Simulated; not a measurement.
# KTaO₃: from ε₂ to the dielectric constant ε∞

KTaO₃ in the cubic space group Pm3̄m; a = 3.988 Å. The program computed the response with PBE, for independent particles, on a mesh of 8 × 8 × 8 k-points with the bands interpolated in between, with Gaussian lines of 0.17 eV full width.

All transitions between bands add to the electrons' share of the dielectric constant, ε∞, each weighted by the inverse of its energy.

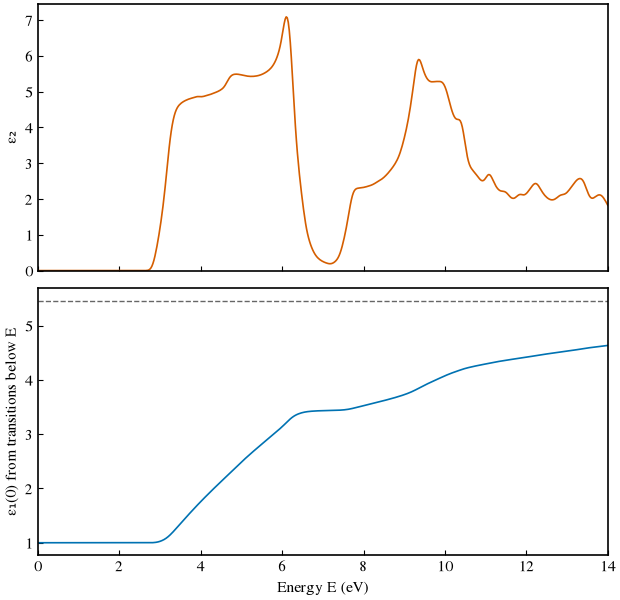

The lower curve adds up the transitions by ε₁(0) = 1 + (2/π) ∫ ε₂(E)/E dE, from zero to the energy on the axis. The dashed line marks where the run's own curve of ε₁ starts, 5.46. Half of what exceeds 1 is reached at 6.1 eV; transitions above 8 eV add 1.94. The integral ends at 4.63; the missing 0.83 belongs to transitions beyond the plot. Weighted with E instead of 1/E, the same integral counts electrons: up to 14 eV it comes to 8.5 electrons for each KTaO₃.

Without local fields ε∞ as a rule comes out larger than with them. Excitons are missing, so measured absorption is stronger near its onset. Since PBE tends to underestimate gaps, a measured ε∞ is probably lower. Spin–orbit coupling, sizeable for Ta, isn't included.

The run (SCF, optical response and bands, PBE, KTaO3, 5 atoms, k-mesh 6×6×6, cutoff 420 eV, dense mesh 8×8×8) took 5.8 s on 4 threads of AMD EPYC 9R45 (Zen 5), shared host.
